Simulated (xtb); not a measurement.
# KI (Potassium Iodide): GFN2-xTB

Aim: an optimisation with harmonic vibrations of KI (Potassium Iodide). 

Program for the calculation: xtb 6.7.1.

5 further runs of the same task are left out: 5 set aside as unsound or not needed.

**What was measured.**

Huber and Herzberg, Constants of Diatomic Molecules quotes, for the gas: bond length 3.04784 Å; harmonic wavenumber 186.53 cm⁻¹.

The runs below are set against these values where they give the same quantity.

## Step 1: The molecule

KI has 2 atoms, charge 0, and is taken as a singlet. SMILES: `[K][I]`. Geometry: the measured bond length. The run starts from this shape.

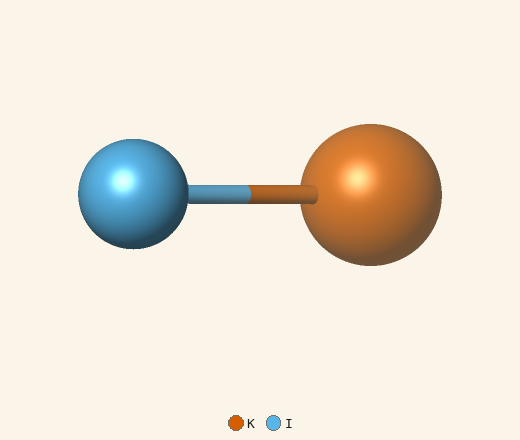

The structure, seen from a chosen angle (potassium orange, iodine blue).

## Step 2: An optimisation with harmonic vibrations at GFN2-xTB

Input file input.xyz:

```xyz
2
start
K      0.00000     0.00000     0.00000
I      0.00000     0.00000     3.04784
```

Launch:

```console
$ xtb input.xyz --gfn2 --ohess vtight > out.txt 2> xtb.err
```

What it wrote:

```text
* xtb version 6.7.1
[...]
          :  # basis functions                  14          :
[...]
          :  # electrons                         8          :
[...]
          :  Hamiltonian                  GFN2-xTB          :
[...]
          :  net charge                          0          :
          :  unpaired electrons                  0          :
[...]
   *** convergence criteria satisfied after 24 iterations ***
[...]
   *** GEOMETRY OPTIMIZATION CONVERGED AFTER 9 ITERATIONS ***
[...]
   *** convergence criteria satisfied after 3 iterations ***
[...]
         ::                     SUMMARY                     ::
         :::::::::::::::::::::::::::::::::::::::::::::::::::::
         :: total energy              -4.084799513039 Eh    ::
         :: gradient norm              0.000000191141 Eh/a0 ::
         :: HOMO-LUMO gap              1.796093804405 eV    ::
         ::.................................................::
         :: SCC energy                -4.088882962672 Eh    ::
         :: -> isotropic ES            0.064062965819 Eh    ::
         :: -> anisotropic ES          0.002598748695 Eh    ::
         :: -> anisotropic XC         -0.000172567194 Eh    ::
         :: -> dispersion             -0.000548289889 Eh    ::
         :: repulsion energy           0.004083449632 Eh    ::
         :: add. restraining           0.000000000000 Eh    ::
         :: total charge              -0.000000000000 e     ::
         :::::::::::::::::::::::::::::::::::::::::::::::::::::
[...]
         4        2.0000           -0.3402349              -9.2583 (HOMO)
         5                         -0.2742296              -7.4622 (LUMO)
[...]
     #   Z          covCN         q      C6AA      α(0)
     1  19          0.729     0.553   219.602    52.747
     2  53          0.729    -0.553   414.254    35.138
[...]
     #   Z sym  total        # sym  WBO       # sym  WBO       # sym  WBO
 ---------------------------------------------------------------------------
     1  19      0.783 --     2      0.783
     2  53      0.783 --     1      0.783
 ---------------------------------------------------------------------------
[...]
molecular dipole:
                 x           y           z       tot (Debye)
 q only:       -0.000      -0.000      -3.299
   full:       -0.000      -0.000      -3.933       9.995
molecular quadrupole (traceless):
[...]
         ::                  THERMODYNAMIC                  ::
         :::::::::::::::::::::::::::::::::::::::::::::::::::::
         :: total free energy          -4.109935494097 Eh   ::
         ::.................................................::
         :: total energy               -4.084799513039 Eh   ::
         :: zero point energy           0.000387522023 Eh   ::
         :: G(RRHO) w/o ZPVE           -0.025523503081 Eh   ::
         :: G(RRHO) contrib.           -0.025135981058 Eh   ::
         :::::::::::::::::::::::::::::::::::::::::::::::::::::
[...]
          | TOTAL ENERGY               -4.084799513039 Eh   |
          | TOTAL ENTHALPY             -4.080498250482 Eh   |
          | TOTAL FREE ENERGY          -4.109935494097 Eh   |
          | GRADIENT NORM               0.000000192038 Eh/α |
[...]
```

Standard error:

```text
normal termination of xtb
```

It also wrote vibspectrum:

```text
$vibrational spectrum
#  mode     symmetry     wave number   IR intensity    selection rules
#                         cm**(-1)      (km*mol⁻¹)        IR
     1                       0.00         0.00000          -
     2                       0.00         0.00000          -
     3                       0.00         0.00000          -
     4                       0.00         0.00000          -
     5                       0.00         0.00000          -
     6        a            170.10         9.20567         YES
$end
```

It also wrote xtbopt.xyz:

```text
2
 energy: -4.084799513039 gnorm: 0.000000191141 xtb: 6.7.1 (unknown-commit)
K           -0.00000019032120       -0.00000009515936       -0.05452286577694
I            0.00001082931767        0.00000541458796        3.10236286575373
```

Wall time 0.043 s (1 thread of Arm Neoverse V1, shared host).

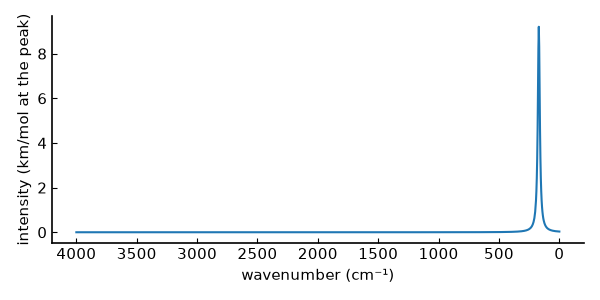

Harmonic infrared spectrum, unscaled, lines broadened by 10 cm⁻¹.

## Step 3: Summary of results

Level: GFN2-xTB.

```
                      quantity         value
       total energy at the end   -4.08480 Eh
                 dipole moment        9.99 D
                   HOMO energy      -9.26 eV
                   LUMO energy      -7.46 eV
                 HOMO–LUMO gap       1.80 eV
                   bond length       3.157 Å
             dispersion energy  -1.44 kJ/mol
mean polarisability (D4 model)    87.9 bohr³
           harmonic wavenumber      170 cm⁻¹
             zero-point energy    1.0 kJ/mol
```

In words: At the final geometry: Bond lengths: K1–I2 3.157 Å. The one mode is real, so the shape is a minimum at this level. The measured bond length is 3.048 Å (Huber and Herzberg, Constants of Diatomic Molecules); the computed value is 0.109 Å (4 %) too high. Experiment gives 187 cm⁻¹ for the harmonic wavenumber (Huber and Herzberg, Constants of Diatomic Molecules), so the computed value is 16 cm⁻¹ (9 %) too low.
